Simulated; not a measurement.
**Optical response of a layer of MgVOF2 (model structure)**

Aim: how much light one layer of MgVOF2 (model structure) absorbs, and at which energies. The structure is a model built here, which may or may not match a known phase.

Main program and level: unnamed code; DFT, PBE, plane-wave PAW, default files, scalar-relativistic, independent-particle optical response without local fields.

### 1. Set-up

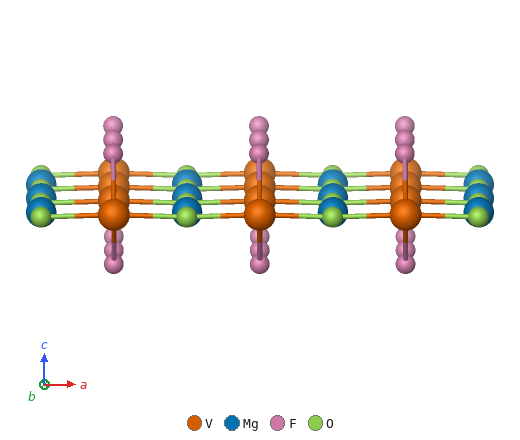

The cell as given, nearly edge on (vanadium orange, magnesium blue, fluorine pink, oxygen green). 3×3×1 cells are drawn. Some periodic images of atoms are drawn too.

The cell holds 5 atoms: 1 V, 1 Mg, 2 F and 1 O. Its edges and angles: a = 3.698 Å, b = 3.360 Å, c = 29.432 Å, α = 90.0°, β = 90.0°, γ = 90.0°. All Cl replaced by F in a single layer of MgVCl2O. Vacuum lies along c. The height across the vacuum is the one that the program set for its solve, not the one typed.

### 2. Relaxation

The structure was built or cut out here, so it is relaxed before any spectrum is computed.

This step: DFT, PBE, plane-wave PAW, default files, scalar-relativistic, relaxation.

The input, input.yaml:

```yaml
crystal:
  lattice:
    - [3.69796008, 0.0, 0.0]
    - [0.0, 3.3597206, 0.0]
    - [0.0, 0.0, 19.28850829]
  atoms:
    - { symbol: V, position: [0.50041859, 0.0, 0.501351], spin: 2.0 }
    - { symbol: Mg, position: [0.00203253, 0.5, 0.495505] }
    - { symbol: F, position: [0.49498188, 0.5, 0.5730026] }
    - { symbol: F, position: [0.49992749, 0.5, 0.4269974] }
    - { symbol: O, position: [0.0, 0.0, 0.49838475] }
  periodic: [true, true, false]
magnetization:
  spin_polarized: true
kpoints:
  mp_grid: { grid: [7, 8, 1] }
scf:
  occupations: { method: fermi_dirac, width: 0.05 }
hamiltonian:
  xc: pbe
  pseudopotentials: { kind: paw }
output:
  forces: true
  stress: true
relax:
  f_tol: 0.02
  max_steps: 50
  cell: {}
```

The run is started by

```console
$ dft run input.yaml --threads 4 --pin off --max-ram 8192MiB --backend cpu --events-out ev --progress --plain --runs-dir out
```

Numbers of over 12 decimals in the logs are rounded to 6 here.

The log of the run:

```text
Warning: crystal.periodic: the lattice vector that does not repeat stood 0.000° off the slab's normal, 19.289 Å along it as the deck builds it. The run solves the slab on a vector along the normal, 29.432 Å long, with every atom where it was (on the deck's vector they left 16.47 Å outside them, and the widest stretch free of ions among them is 1.38 Å). A fractional position that the run reports is one of the run's ce [...]
crystal.periodic: the lattice vector that does not repeat stood 0.000° off the slab's normal, 19.289 Å along it as the deck builds it. The run solves the slab on a vector along the normal, 29.432 Å long, with every atom where it was (on the deck's vector they left 16.47 Å outside them, and the widest stretch free of ions among them is 1.38 Å). A fractional position that the run reports is one of the run's cell, which [...]
Engine: dft, x86_64-unknown-linux-gnu
Pseudopotentials: kind: paw
Pseudopotential: V, paw, valence charge 13, recommended cutoff 420 eV (normal), V.paw
Pseudopotential: Mg, paw, valence charge 10, recommended cutoff 420 eV (normal), Mg.paw
Pseudopotential: F, paw, valence charge 7, recommended cutoff 420 eV (normal), F.paw
Pseudopotential: O, paw, valence charge 6, recommended cutoff 420 eV (normal), O.paw
Functional definition: PBE
  parameter kappa = 0.804
  parameter beta = 0.066725
  exchange = pbe_x(kappa = kappa, mu = beta*pi^2/3)
  correlation = pbe_c(beta = beta)
Crystal: 5 atoms, lattice volume = 365.672 Å³
Basis set: ecut = 420 eV, 7185 PW (Γ), exchange–correlation on 50×48×400 points (8 copies of the dense FFT grid, shifted against one another)
Bands: 28, of which v1, the nominal top of the filled ones, is band 22 counted from 1 (21 counted from 0)
Symmetry: 2 space group operations
Space group: Pm (ITA 6), of the structure as read, at distance tolerance 7.2e-5 Å
Magnetic group: BNS 6.18 (UNI 25), of the structure as read, at distance tolerance 7.2e-5 Å
k-points: 20 of 56 (time reversal used)
Non-local potential: V, projectors of the file, l = 0: 3, l = 1: 2, l = 2: 3, l = 3: 1
Non-local potential: Mg, projectors of the file, l = 0: 3, l = 1: 2, l = 2: 1
Non-local potential: F, projectors of the file, l = 0: 2, l = 1: 2, l = 2: 1
Non-local potential: O, projectors of the file, l = 0: 2, l = 1: 2, l = 2: 1
PAW form: soft (Blöchl's): semilocal exchange-correlation on the pseudo side does not see the compensation charge
PAW one-centre angular grid: V, 590 points (default); XC on 64 Gauss nodes
PAW one-centre angular grid: Mg, 110 points (default); XC on 64 Gauss nodes
PAW one-centre angular grid: F, 110 points (default); XC on 64 Gauss nodes
PAW one-centre angular grid: O, 110 points (default); XC on 64 Gauss nodes
Initial density: superposition of atomic densities (neutral atoms: chi_scale 0, normalization atom)
Starting moments: Σ|m| = 2 μB on 1 of 5 sites
Initial wavefunctions: pseudopotential atomic-orbital guess
Functional: x = pbe(κ = 0.804, μ = 0.219515), c = pbe(β = 0.066725)
SCF iter   1: F=—  HF=-7023.713949 eV  |F-HF|=—  |Δ(HF+E_count)|=         —  Δρ=3.27e-2 (↑3.27e-2 ↓2.93e-2)  dr2=1.23e1  dr2_m=2.18e-1  M=2.307 μB ∫|m|=2.317 μB  β_m=0.30  ethr=3.10e-3  ⟨swp⟩=17.0  Hψ=8909  notcnv=0
Mixer restart at iter 1: flushing history
preconditioner: auto → LDOS  [metal: Δε(μ)=0.041 eV  Ē_g=11.055 eV  σ=0.050 eV  W_gap=0.20  n_scr=40 (ndim 8)  ℏωp=8.9 eV  f_vac=0.809  D(μ)=1.68/eV (n_scr^D=8)]
spin=Collinear: LDOS preconditioning applied to the charge; magnetization (m = ρ↑ − ρ↓) channel mixes plain (no charge-response kernel on spin).
SCF iter   2: F=—  HF=-7021.517871 eV  |F-HF|=—  |Δ(HF+E_count)|=    2.20e0  Δρ=1.83e-2 (↑1.83e-2 ↓1.58e-2)  dr2=4.07e0  dr2_m=1.10e-1  M=2.328 μB ∫|m|=2.341 μB  β_m=0.49  ethr=3.10e-3  ⟨swp⟩=3.6  Hψ=2801  notcnv=0  defer=14
SCF iter   3: F=—  HF=-7020.878106 eV  |F-HF|=—  |Δ(HF+E_count)|=   6.40e-1  Δρ=4.42e-3 (↑4.42e-3 ↓4.11e-3)  dr2=1.02e-1  dr2_m=1.06e-2  M=2.373 μB ∫|m|=2.391 μB  β_m=0.61  ethr=3.10e-3  ⟨swp⟩=5.3  Hψ=2890  notcnv=0  defer=18
SCF iter   4: F=—  HF=-7020.957802 eV  |F-HF|=—  |Δ(HF+E_count)|=         —  Δρ=3.91e-3 (↑3.74e-3 ↓3.91e-3)  dr2=1.74e-2  dr2_m=4.29e-2  M=2.593 μB ∫|m|=2.617 μB  β_m=0.61  ethr=2.38e-4  ⟨swp⟩=4.2  Hψ=2890  notcnv=0  defer=16
SCF iter   5: F=—  HF=-7020.959708 eV  |F-HF|=—  |Δ(HF+E_count)|=   1.91e-3  Δρ=2.17e-3 (↑2.02e-3 ↓2.17e-3)  dr2=1.32e-3  dr2_m=1.39e-2  M=2.645 μB ∫|m|=2.670 μB  β_m=0.80  ethr=4.04e-5  ⟨swp⟩=3.0  Hψ=2438  notcnv=0  defer=16
SCF iter   6: F=—  HF=-7020.963983 eV  |F-HF|=—  |Δ(HF+E_count)|=   4.28e-3  Δρ=7.94e-4 (↑7.63e-4 ↓7.94e-4)  dr2=1.12e-3  dr2_m=1.43e-3  M=2.752 μB ∫|m|=2.778 μB  β_m=0.89  ethr=3.08e-6  ⟨swp⟩=3.8  Hψ=3133  notcnv=0  defer=16
SCF iter   7: F=—  HF=-7020.964609 eV  |F-HF|=—  |Δ(HF+E_count)|=   6.25e-4  Δρ=3.45e-4 (↑3.45e-4 ↓2.70e-4)  dr2=1.80e-4  dr2_m=2.35e-4  M=2.793 μB ∫|m|=2.820 μB  β_m=0.95  ethr=2.60e-6  ⟨swp⟩=2.8  Hψ=2562  notcnv=0  defer=16
SCF iter   8: F=—  HF=-7020.964842 eV  |F-HF|=—  |Δ(HF+E_count)|=   2.33e-4  Δρ=1.53e-4 (↑1.53e-4 ↓1.47e-4)  dr2=5.81e-5  dr2_m=5.02e-5  M=2.826 μB ∫|m|=2.854 μB  β_m=0.86  ethr=4.18e-7  ⟨swp⟩=3.3  Hψ=2807  notcnv=0  defer=16
SCF iter   9: F=—  HF=-7020.965468 eV  |F-HF|=—  |Δ(HF+E_count)|=   6.27e-4  Δρ=2.90e-5 (↑2.90e-5 ↓2.74e-5)  dr2=4.13e-6  dr2_m=7.82e-7  M=2.820 μB ∫|m|=2.848 μB  β_m=0.82  ethr=1.35e-7  ⟨swp⟩=2.9  Hψ=2508  notcnv=0  defer=16
SCF iter  10: F=—  HF=-7020.965472 eV  |F-HF|=—  |Δ(HF+E_count)|=   3.87e-6  Δρ=1.39e-5 (↑1.39e-5 ↓1.14e-5)  dr2=2.91e-7  dr2_m=4.07e-7  M=2.819 μB ∫|m|=2.847 μB  β_m=0.91  ethr=9.60e-9  ⟨swp⟩=3.7  Hψ=2743  notcnv=0  defer=16
SCF iter  11: F=—  HF=-7020.965473 eV  |F-HF|=—  |Δ(HF+E_count)|=   7.53e-7  Δρ=6.08e-6 (↑6.08e-6 ↓2.13e-6)  dr2=8.11e-8  dr2_m=3.40e-8  M=2.820 μB ∫|m|=2.848 μB  β_m=0.87  ethr=6.76e-10  ⟨swp⟩=2.9  Hψ=2345  notcnv=0  defer=16
SCF iter  12: F=—  HF=-7020.965473 eV  |F-HF|=—  |Δ(HF+E_count)|=   4.00e-9  Δρ=3.15e-6 (↑3.15e-6 ↓2.25e-6)  dr2=2.38e-8  dr2_m=1.39e-8  M=2.820 μB ∫|m|=2.848 μB  β_m=0.94  ethr=1.89e-10  ⟨swp⟩=4.0  Hψ=5252  notcnv=0
SCF iter  13: F=-7020.965473 eV  HF=-7020.965473 eV  |F-HF|=5.11e-8  |Δ(HF+E_count)|=   8.73e-8  Δρ=5.99e-7 (↑5.99e-7 ↓4.51e-7)  dr2=2.13e-9  dr2_m=1.89e-10  M=2.820 μB ∫|m|=2.848 μB  ethr=5.54e-11  ⟨swp⟩=4.2  Hψ=3416  notcnv=0
SCF 1 converged in 13 iterations: F = -7020.965473 eV  dr2 = 2.13e-9
  greatest PAW one-centre occupation: 1.002 electrons in one spin orbital (limit 2), on the V atom at site 0 (counted from 0), in its partial waves of l = 1
[...]
relax step  25: F+E_penalty+E_count = -7024.32883025 eV  Δ(F+E_penalty+E_count) = -6.420e-4 eV  max|allowed force component| = 1.264e-2 eV/Å  Δτ_max = 0.0021 Å  P = +0.024 N/m  Ω = 399.121 Å³  energy of the carried Pulay correction = -6.483e-3 eV  fix = [c, alpha, beta]  reactions: c -0.000 N/m; beta +0.000 N/m/rad  (6 SCF iters, dr2 threshold 5.22e-8 eV, accepted)
relax step  26: F+E_penalty+E_count = -7024.33800061 eV  Δ(F+E_penalty+E_count) = -9.170e-3 eV  max|allowed force component| = 1.264e-2 eV/Å  Δτ_max = 0.0000 Å  P = +0.101 N/m  Ω = 399.121 Å³  fix = [c, alpha, beta]  reactions: c +0.000 N/m; beta -0.000 N/m/rad  stress off target by 2.02e-1 N/m on what of the cell is left free  SCF on the basis re-selected at this cell (its energy is not comparable with the rows above)  (10 SCF iters)
relax step  27: F+E_penalty+E_count = -7024.33792914 eV  Δ(F+E_penalty+E_count) = +7.146e-5 eV  max|allowed force component| = 3.848e-2 eV/Å  Δτ_max = 0.0054 Å  P = -0.031 N/m  Ω = 399.535 Å³  energy of the carried Pulay correction = -2.354e-4 eV  fix = [c, alpha, beta]  reactions: c +0.000 N/m; beta -0.000 N/m/rad  (6 SCF iters, dr2 threshold 6.23e-8 eV, accepted)
relax step  28: F+E_penalty+E_count = -7024.33798861 eV  Δ(F+E_penalty+E_count) = -5.947e-5 eV  max|allowed force component| = 4.588e-3 eV/Å  Δτ_max = 0.0044 Å  P = +0.001 N/m  Ω = 399.626 Å³  energy of the carried Pulay correction = -2.874e-4 eV  fix = [c, alpha, beta]  reactions: c +0.000 N/m; beta +0.000 N/m/rad  (5 SCF iters, dr2 threshold 9.25e-8 eV, accepted)
iter 1 solved again at ethr=1.08e-6 eV; its pass at ethr=3.10e-3 eV (dr2=4.66e-4 eV) is discarded
SCF iter   1: F=—  HF=-7024.337986 eV  |F-HF|=—  |Δ(HF+E_count)|=         —  Δρ=1.01e-5 (↑1.01e-5 ↓8.03e-6)  dr2=1.04e-7  dr2_m=1.90e-8  M=3.000 μB ∫|m|=3.092 μB  β_m=0.65  ethr=1.08e-6  ⟨swp⟩=4.8  Hψ=10616  notcnv=0
eigensolver tolerance schedule: the retry pair's looser diagonalisation over-reported the residual by 4460.43 of it (diagonalisation noise at an unbounded share of the residual, at the tolerance the schedule requests for it); recorded, not acted on — ethr = c·dr2/N_el stays at c = 1.0e-1
preconditioner: auto → LDOS  [metal: Δε(μ)=0.022 eV  Ē_g=9.859 eV  σ=0.050 eV  W_gap=0.11  n_scr=24 (ndim 8)  ℏωp=8.9 eV  f_vac=0.803  D(μ)=2.23/eV (n_scr^D=8)]
spin=Collinear: LDOS preconditioning applied to the charge; magnetization (m = ρ↑ − ρ↓) channel mixes plain (no charge-response kernel on spin).
SCF iter   2: F=—  HF=-7024.338232 eV  |F-HF|=—  |Δ(HF+E_count)|=   2.45e-4  Δρ=3.68e-6 (↑3.68e-6 ↓2.94e-6)  dr2=2.01e-8  dr2_m=2.80e-9  M=3.000 μB ∫|m|=3.092 μB  β_m=0.58  ethr=2.43e-10  ⟨swp⟩=4.8  Hψ=3483  notcnv=0
SCF iter   3: F=—  HF=-7024.338294 eV  |F-HF|=—  |Δ(HF+E_count)|=   6.29e-5  Δρ=1.20e-6 (↑1.20e-6 ↓1.09e-6)  dr2=8.66e-9  dr2_m=3.09e-10  M=3.000 μB ∫|m|=3.092 μB  β_m=0.53  ethr=4.68e-11  ⟨swp⟩=3.4  Hψ=2031  notcnv=0
SCF iter   4: F=—  HF=-7024.338304 eV  |F-HF|=—  |Δ(HF+E_count)|=   9.39e-6  Δρ=2.71e-7 (↑2.53e-7 ↓2.71e-7)  dr2=7.06e-10  dr2_m=7.80e-11  M=3.000 μB ∫|m|=3.092 μB  β_m=0.56  ethr=2.01e-11  ⟨swp⟩=3.0  Hψ=1839  notcnv=0
SCF iter   5: F=—  HF=-7024.338304 eV  |F-HF|=—  |Δ(HF+E_count)|=   2.46e-7  Δρ=1.66e-7 (↑1.66e-7 ↓9.51e-8)  dr2=3.00e-10  dr2_m=2.96e-11  M=3.000 μB ∫|m|=3.092 μB  β_m=0.75  ethr=1.64e-12  ⟨swp⟩=4.3  Hψ=2618  notcnv=0
SCF iter   6: F=—  HF=-7024.338304 eV  |F-HF|=—  |Δ(HF+E_count)|=   2.28e-7  Δρ=7.64e-8 (↑7.64e-8 ↓5.34e-8)  dr2=2.46e-11  dr2_m=7.82e-12  M=3.000 μB ∫|m|=3.092 μB  β_m=0.81  ethr=1.00e-12  ⟨swp⟩=2.3  Hψ=1542  notcnv=0
iter 7 met the thresholds in force, and the SCF goes on: an eigenvalue changes by 1.35 meV, over its tolerance of 0.05 meV (output.eigenvalues, Limitations)
SCF iter   7: F=-7024.338304 eV  HF=-7024.338304 eV  |F-HF|=1.65e-8  |Δ(HF+E_count)|=   7.51e-8  Δρ=2.19e-8 (↑2.19e-8 ↓1.44e-8)  dr2=3.53e-12  dr2_m=4.69e-13  M=3.000 μB ∫|m|=3.092 μB  β_m=0.81  ethr=1.00e-12  ⟨swp⟩=4.3  Hψ=4652  notcnv=0
SCF iter   8: F=-7024.338304 eV  HF=-7024.338304 eV  |F-HF|=1.02e-10  |Δ(HF+E_count)|=   1.64e-8  Δρ=1.14e-8 (↑1.14e-8 ↓4.97e-9)  dr2=8.80e-13  dr2_m=1.57e-13  M=3.000 μB ∫|m|=3.092 μB  ethr=1.00e-12  ⟨swp⟩=3.3  Hψ=3720  notcnv=0
SCF 29 converged in 8 iterations: F = -7024.338304 eV  dr2 = 8.80e-13
relax step  29: F+E_penalty+E_count = -7024.33830438 eV  Δ(F+E_penalty+E_count) = -3.158e-4 eV  max|allowed force component| = 4.591e-3 eV/Å  Δτ_max = 0.0000 Å  P = +0.003 N/m  Ω = 399.626 Å³  fix = [c, alpha, beta]  reactions: c +0.000 N/m; beta -0.000 N/m/rad  stress off target by 9.98e-3 N/m on what of the cell is left free  SCF on the basis re-selected at this cell (its energy is not comparable with the rows above)  (8 SCF iters)
basis re-selected at this cell: Δ(F+E_penalty+E_count) = -3.158e-4 eV, ΔP = +0.002 N/m vs the last step (what re-selecting the basis moved, of the pressure what is left beyond the Pulay correction that the steps carried, after the strain that the cell walked since its last selection, with what the two solves' SCF thresholds leave and, on support functions, any second-order correction that the steps lacked; it is no m [...]
SCF converged after 8 iterations
an eigenvalue changed by more than its tolerance at an iteration that met the thresholds in force, so the SCF went on 1 time: the last check found none over its tolerance
Magnetization: 3.0000 μB (23.0000 up, 20.0000 down)
Absolute magnetization: 3.0958 μB (∫|ρ↑−ρ↓|, with the PAW one-centre terms)
Spin contamination: 0.0119 ħ² per cell (⟨S²⟩ above its minimum at these occupations)
Per-site moments (μB) at R_I (Å): [(1.925326, 0.798691), (0.00107664, 0.791298), (0.029891, 0.824311), (0.00582831, 0.791298), (-0.023153, 0.798691)]
Free energy (F): -7024.338304 eV
Harris-Foulkes:  -7024.338304 eV  (|F-HF|=1.02e-10)
Internal energy: -7024.320099 eV  (E = F + TS)
E sigma→0 (E₀):  -7024.329202 eV
Entropy (-TS):   -0.018205 eV (-3.641 meV/atom)
Fermi energy:    -3.583899 eV
--- Per-component energies (eV) ---
  E_band       = -1186.188699
  E_kinetic    = 1000.762658
  E_local      = -79621.697841  (includes V_loc(G=0)·N_el)
  E_nonlocal   = 250.351826
  E_hartree    = 39041.609479
  E_xc         = -391.374972
  E_vxc        = -499.377733  (∫ρ·V_xc dr)
  E_paw        = -1968.505455  (= ΣΔE_a)
  E_vpaw       = -399.453322  (= ΣTr[D̂ρ^β])
  E_aug_tail   = 0.006846  (compensation charges beyond the density's cutoff)
  E_ewald      = 34664.527362
  E_smearing   = -0.018205  (= −TS)
  E_closure    = 0.000000  (closes the sum)
  Σ components = -7024.338304   (vs F -7024.338304, Δ=0.00e0)
--- Forces (eV/Å), atoms counted from 1 ---
  atom   1  V      0.00008957    -0.00000000    -0.00238709
  atom   2  Mg     0.00246593    -0.00000000     0.00224705
  atom   3  F      0.00001369     0.00000000     0.00146936
  atom   4  F     -0.00318747     0.00000000    -0.00459132
  atom   5  O      0.00061833    -0.00000000     0.00326027
  max |Σ_I F_I| component: 1.73e-6 eV/Å
--- 2D stress c σ (N/m, compression-positive) ---
       -0.003665       0.000000       0.000000
        0.000000       0.009979      -0.000000
        0.000000      -0.000000      -0.000000
  P = ½ c Tr σ = 0.0032 N/m
--- Relaxed structure (26 steps of the walk, 25 accepted, 3 SCFs on fresh bases) ---
  F+E_penalty+E_count = -7024.33830438 eV   max|allowed force component| = 4.591e-3 eV/Å   (the final SCF, on the basis selected at the relaxed cell)
  cell:  # Å, volume = 399.6263 Å³
    - [3.399240, 0.0, 0]
    - [0.0, 3.994348, 0.0]
    - [0, 0.0, 29.432445]
  atoms:
    - { symbol: V, position: [0.499425, 0.0, 0.362546] }
    - { symbol: Mg, position: [-0.000447745, 0.500000, 0.303529] }
    - { symbol: F, position: [0.499328, 0.500000, 0.364854] }
    - { symbol: F, position: [0.499633, 0.500000, 0.273291] }
    - { symbol: O, position: [-0.000577293, 0.0, 0.331033] }
```

The job ended after 3.5 min (4 threads of Intel Xeon 6975P-C (Granite Rapids), shared host; peak memory 1 GiB; 13 min of CPU time).

With the open boundary the program solves in a cell lengthened to 29.4 Å along the normal; volumes below are of that cell.

Step by step (22 of 29):

| step | energy less that of the first step (eV) | largest force component (eV/Å) | volume (Å³) |
| --- | --- | --- | --- |
| 1 | 0.0000 | 1.2852 | 365.67 |
| 2 | -1.6856 | 0.4261 | 400.88 |
| 4 | -2.2654 | 0.1965 | 442.47 |
| 5 | -2.2727 | 0.2322 | 444.58 |
| 6 | -2.3449 | 0.3866 | 450.50 |
| 8 | -2.6560 | 0.2680 | 424.40 |
| 9 | -2.7630 | 0.7656 | 409.80 |
| 10 | -2.9826 | 0.4807 | 392.86 |
| 12 | -3.1424 | 0.1972 | 375.95 |
| 13 | -3.1449 | 0.3407 | 379.99 |
| 14 | -3.1695 | 0.0578 | 379.46 |
| 16 | -3.1861 | 0.2422 | 391.52 |
| 17 | -3.1750 | 0.1769 | 397.84 |
| 18 | -3.2079 | 0.0382 | 388.33 |
| 20* | -3.3275 | 0.0187 | 389.06 |
| 21 | -3.3601 | 0.0362 | 395.07 |
| 22 | -3.3620 | 0.0735 | 399.01 |
| 24 | -3.3627 | 0.0148 | 399.82 |
| 25 | -3.3634 | 0.0126 | 399.12 |
| 26* | -3.3725 | 0.0126 | 399.12 |
| 28 | -3.3725 | 0.0046 | 399.63 |
| 29* | -3.3728 | 0.0046 | 399.63 |

Relaxation steps marked * repeat the geometry before them on a plane-wave basis chosen anew for their cell, so energy and pressure can jump there. Other such steps can lie between the rows shown. Relaxation step 17 was tried and not accepted.

The run keeps the 2 symmetry operations that it works with, so distortions that break them were not tested.

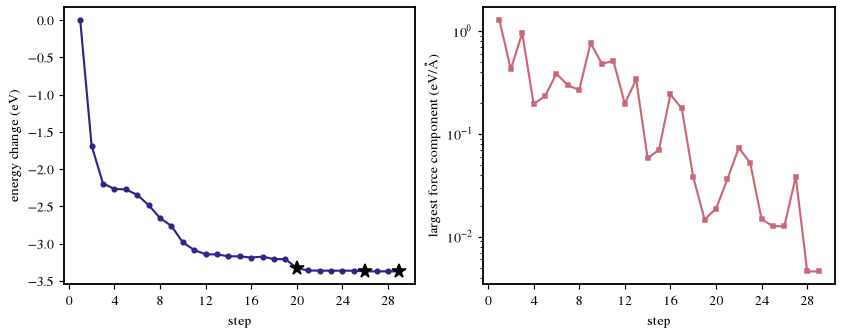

Energy and largest force along the relaxation. Stars mark steps on a basis chosen anew.

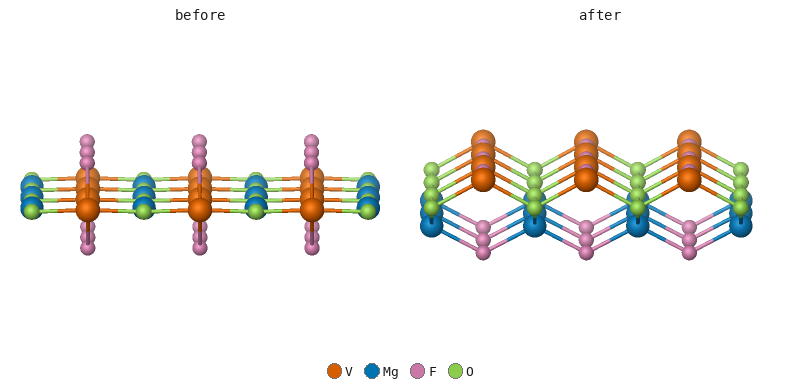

Before and after, at one scale.

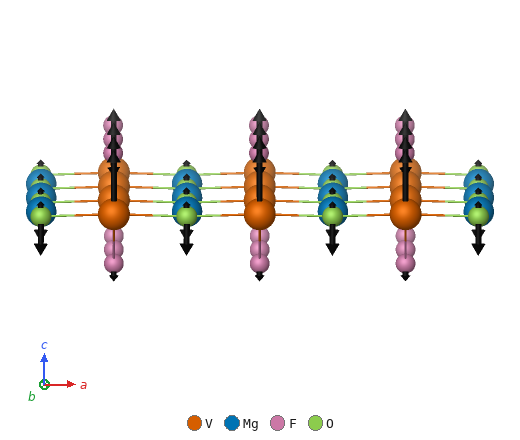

Displacements in the relaxation, exaggerated, measured against the changing cell; the longest in the cell stands for 1.00 Å. 3×3×1 cells are drawn. Some periodic images of atoms are drawn too.

| cell as run | before | after | change |
| --- | --- | --- | --- |
| a (Å) | 3.698 | 3.399 | -8.1 % |
| b (Å) | 3.360 | 3.994 | +18.9 % |

The atoms that moved most (Å, along periodic axes as changes of fractional coordinates times the final cell, across vacuum about the mean position):

| atom | dx | dy | dz | length |
| --- | --- | --- | --- | --- |
| V1 | -0.003 | 0.000 | 1.000 | 1.000 |
| Mg2 | -0.008 | 0.000 | -0.624 | 0.624 |
| F3 | 0.015 | 0.000 | -0.314 | 0.314 |
| F4 | -0.001 | 0.000 | -0.193 | 0.193 |
| O5 | -0.002 | 0.000 | 0.130 | 0.130 |

The relaxation ends with a largest force component of 0.0046 eV/Å.

[end of part 1 of 2]

[Logs are printed without paths, hosts, clocks, repeated set-up lines and the standing remarks that a program may print on its own settings, such as how far it seeks lower states.]

[Hosts, paths, dates, database ids (printed as entryN), source tags and the programs' standing remarks are cut or masked in the printed files.]
